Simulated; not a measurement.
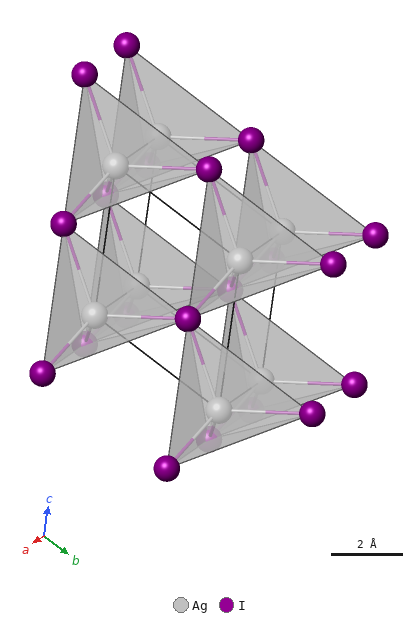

Figure 1. The structure as given in the input (polyhedral view of the reduced cell, seen slightly off an axis; polyhedra are completed across the faces of the cell).

## Single-point calculation, with input and output: AgI

The run: single-point calculation of AgI (2 atoms in the cell). Method and program: DFT, LDA, all-electron LAPW, scalar-relativistic; levels at fixed fractional wave vectors of a strained or displaced cell, no spin polarisation.

The structure derives from an entry of the Crystallography Open Database. It belongs to a series of runs on one base structure; here: film at in-plane strain -0.005.

Input file:
```yaml
crystal:
  lattice:
    - [3.15809045857, 3.15809045857, 0.0]
    - [-3.15809045857, 3.15809045857, 0.0]
    - [0.0, 3.15809045857, 3.20169961348]
  atoms:
    - { symbol: Ag, position: [0.0, 0.0, 0.0] }
    - { symbol: I, position: [0.75, 0.25, 0.5] }
kpoints:
  mp_grid: { grid: [6, 6, 6] }
scf:
  occupations: { method: fixed }
  convergence: { dr2_threshold: 1.0e-10 }
hamiltonian:
  xc: lda
  pseudopotentials: { kind: all_electron, lapw: { basis_error: 0.0005 } }
output:
  forces: true
  stress: true
  eigenstates:
    kpoints:
      - [0.0, 0.0, 0.0]
      - [-0.5, -0.5, -0.5]
      - [-0.5, 0.5, 0.0]
      - [0.0, 0.0, -0.5]
      - [0.0, -0.5, -0.5]
      - [0.0, 0.5, 0.0]
      - [-0.5, 0.0, 0.0]
      - [-0.5, 0.0, -0.5]
  eigenvalues: true
```

Machine: 1 thread of Intel Xeon (Granite Rapids), 64 GiB of memory available, shared host.

Command:
```bash
dft run input.yaml --threads 1 --pin off --max-ram 3072MiB --backend cpu --events-out ev --progress --plain --runs-dir out
```

What the program printed:
```
LAPW: plane waves up to 8.633 Å⁻¹, error target 5.0e-4 eV per atom; small_component_spin mean_spin; Ag in spheres of 1.385 Å, 29 of its electrons in bands, Dirac shells []; I in spheres of 1.363 Å, 25 of its electrons in bands, Dirac shells [] (how accurate: hamiltonian.pseudopotentials.lapw.basis_error, Limitations)
Engine: dft, x86_64-unknown-linux-gnu
Pseudopotentials: kind: all_electron
Pseudopotential: Ag, LAPW, valence charge 29, lapw/all_electron/scalar/gaussian/Ag, Koelling and Harmon's equation, gaussian nucleus
Pseudopotential: I, LAPW, valence charge 25, lapw/all_electron/scalar/gaussian/I, Koelling and Harmon's equation, gaussian nucleus
Functional definition: SPW92
  exchange = slater_x
  correlation = pw_c
davidson cushion auto → on  (no smearing: the cushion is to keep the highest requested band from converging to the state above it; pin scf.eigensolver.cushion to override)
Crystal: 2 atoms, lattice volume = 63.865 Å³
Basis set: ecut = 283.96327692935165 eV, 717 PW (Γ), exchange–correlation at level 2
Bands: 33, of which v1, the nominal top of the filled ones, is band 27 counted from 1 (26 counted from 0)
Symmetry: 8 space group operations
Space group: I-4m2 (ITA 119), of the structure as read, at distance tolerance 4.0e-5 Å
k-points: 30 of 216 (time reversal used)
Non-local potential: Ag, projectors of the file, none
Non-local potential: I, projectors of the file, none
Initial density: superposition of atomic densities (chi_scale 0.1, normalization cell, long waves kept (reshape's long-wave potential 0.00 eV rms))
Initial wavefunctions: plane waves of lowest kinetic energy (no species holds an atomic orbital)
Functional: x = slater, c = lda
iter 1 solved again at ethr=1.90e-4 eV; its pass at ethr=1.00e-1 eV (dr2=1.03e-1 eV) is discarded
SCF iter   1: F=—  HF=-338009.462929 eV  |F-HF|=—  |Δ(HF+E_count)|=         —  Δρ=1.20e-2  dr2=1.04e-1  ethr=1.90e-4  ⟨swp⟩=3.0  Hψ=6347  notcnv=0
preconditioner: auto → none  [insulator: Δε(μ)=0.866 eV  Ē_g=10.952 eV  n_scr=14 (ndim 8)  ℏωp=19.7 eV  f_vac=0.282  ε∞_Penn≈4.2]
SCF iter   2: F=—  HF=-338009.392096 eV  |F-HF|=—  |Δ(HF+E_count)|=   7.08e-2  Δρ=5.08e-3  dr2=2.55e-2  ethr=1.90e-4  ⟨swp⟩=3.1  Hψ=3239  notcnv=0  defer=2
SCF iter   3: F=—  HF=-338009.347593 eV  |F-HF|=—  |Δ(HF+E_count)|=   4.45e-2  Δρ=3.10e-3  dr2=4.70e-3  ethr=4.71e-5  ⟨swp⟩=2.9  Hψ=3086  notcnv=0
iter 4 solved again at ethr=1.11e-7 eV; its pass at ethr=8.70e-6 eV (dr2=6.01e-5 eV) is discarded
SCF iter   4: F=—  HF=-338009.345512 eV  |F-HF|=—  |Δ(HF+E_count)|=         —  Δρ=3.76e-4  dr2=6.00e-5  ethr=1.11e-7  ⟨swp⟩=2.6  Hψ=5212  notcnv=0
the basis was enlarged: its passes take 79.5 KiB over the memory plan, 1 of 1 planned eigensolver slots
SCF iter   5: F=—  HF=-338009.345497 eV  |F-HF|=—  |Δ(HF+E_count)|=   1.52e-5  Δρ=4.18e-5  dr2=9.36e-7  ethr=1.11e-7  ⟨swp⟩=2.9  Hψ=3073  notcnv=0
SCF iter   6: F=—  HF=-338009.345497 eV  |F-HF|=—  |Δ(HF+E_count)|=   1.72e-7  Δρ=1.31e-5  dr2=1.23e-7  ethr=1.73e-9  ⟨swp⟩=3.0  Hψ=3180  notcnv=0
SCF iter   7: F=—  HF=-338009.345497 eV  |F-HF|=—  |Δ(HF+E_count)|=   9.85e-8  Δρ=1.33e-6  dr2=1.60e-9  ethr=2.27e-10  ⟨swp⟩=3.0  Hψ=3180  notcnv=0
SCF iter   8: F=-338009.345497 eV  HF=-338009.345497 eV  |F-HF|=2.91e-10  |Δ(HF+E_count)|=  9.31e-10  Δρ=1.54e-7  dr2=1.35e-11  ethr=8.05e-12 (applied; sched 2.95e-12)  ⟨swp⟩=3.0  Hψ=3112  notcnv=0
SCF 1 converged in 8 iterations: F = -338009.345497 eV  dr2 = 1.35e-11
NSCF: frozen V_eff on 8 k-points
SCF converged after 8 iterations
Free energy (F): -338009.345497 eV
Harris-Foulkes:  -338009.345497 eV  (|F-HF|=2.91e-10)
Internal energy: -338009.345497 eV  (E = F + TS)
E sigma→0 (E₀):  -338009.345497 eV
Fermi energy:    8.972935 eV
--- Per-component energies (eV) ---
  E_band       = -5174.950086
  E_kinetic    = 355792.784764
  E_xc         = -8714.638640
  E_electrostatic = -685087.491621  (all electrons and nuclei)
  E_smearing   = -0.000000  (= −TS)
  E_closure    = 0.000000  (closes the sum)
  E_atoms      = -338003.237670  (free atoms, spherical and without spin; not in F)
  Σ components = -338009.345497   (vs F -338009.345497, Δ=0.00e0)
  Basis errors (estimates in eV, not in F): energy 2.1e-4 per atom: plane waves 2.0e-4 (1.2e-4 summed), levels above the bands 0.0e0, relativity 3.9e-9, radial functions 1.8e-5, core shells 1.6e-8; eigenvalues (radial functions only) 5.3e-7; not estimated: angular momenta, meshes, grids; target (lapw.basis_error) 5.0e-4; muffin-tin radii Ag 1.385 Å, I 1.363 Å
--- Forces (eV/Å), atoms counted from 1 ---
  atom   1  Ag     0.00000000     0.00000000     0.00000000
  atom   2  I     -0.00000000     0.00000000     0.00000000
  max |Σ_I F_I| component: 0.00e0 eV/Å
--- Stress (GPa, compression-positive) ---
        0.114017       0.000000       0.000000
        0.000000       0.114017       0.000000
        0.000000       0.000000       0.009155
  P = ⅓ Tr σ = 0.0791 GPa (0.791 kbar)
--- Band table (eV; the first three rows and the last of 30) ---
  k-point 0: bands = ["-345.3580", "-345.3561", "-345.3551", "-345.3535", "-345.3535", "-165.7660", "-112.9605", "-112.9581", "-112.9581", "-81.7406", "-45.3284", "-45.3284", "-45.3283", "-36.0425", "-36.0425", "-36.0404", "-36.0377", "-36.0349", "-4.3580", "4.2633", "4.2716", "4.2716", "5.5209", "5.5358", "8.9440", "8.9729", "8.9729", "10.0183", "14.4826", "14.5052", "14.5052", "17.6310", "19.1258"]
  k-point 1: bands = ["-345.3580", "-345.3561", "-345.3551", "-345.3535", "-345.3535", "-165.7660", "-112.9605", "-112.9581", "-112.9581", "-81.7406", "-45.3284", "-45.3284", "-45.3283", "-36.0425", "-36.0425", "-36.0405", "-36.0377", "-36.0349", "-4.2475", "4.1465", "4.3717", "4.3717", "5.4723", "5.5598", "7.8728", "8.4136", "8.4136", "11.4422", "13.5310", "15.2948", "15.2948", "16.7664", "19.4357"]
  k-point 2: bands = ["-345.3580", "-345.3561", "-345.3551", "-345.3535", "-345.3535", "-165.7660", "-112.9605", "-112.9581", "-112.9581", "-81.7406", "-45.3284", "-45.3284", "-45.3284", "-36.0425", "-36.0425", "-36.0409", "-36.0377", "-36.0348", "-4.0150", "3.9576", "4.6414", "4.6414", "5.4511", "5.6082", "6.7166", "7.4270", "7.4270", "12.4196", "12.7737", "16.3238", "17.0930", "17.0930", "19.7553"]
  k-point 29: bands = ["-345.3580", "-345.3561", "-345.3551", "-345.3535", "-345.3535", "-165.7660", "-112.9605", "-112.9581", "-112.9581", "-81.7406", "-45.3286", "-45.3285", "-45.3283", "-36.0431", "-36.0426", "-36.0403", "-36.0375", "-36.0349", "-3.8820", "4.1463", "4.6788", "4.7972", "5.5133", "5.8270", "5.8276", "6.6154", "7.0355", "13.1991", "13.3443", "16.0693", "16.2374", "19.0791", "20.7270"]
```

Summary:

- outcome: converged
- space group (tolerance 0.01 Å): I-4m2 (119)
- electrons in bands (core shells apart): 54
- free energy: −338009.3455 eV
- Fermi energy: 8.973 eV
- gap on the k-point mesh: 1.05 eV
- pressure: 0.08 GPa
- largest force (length of the vector): under 0.001 eV/Å
- wall time: 13 s
- peak memory: 0.39 GiB
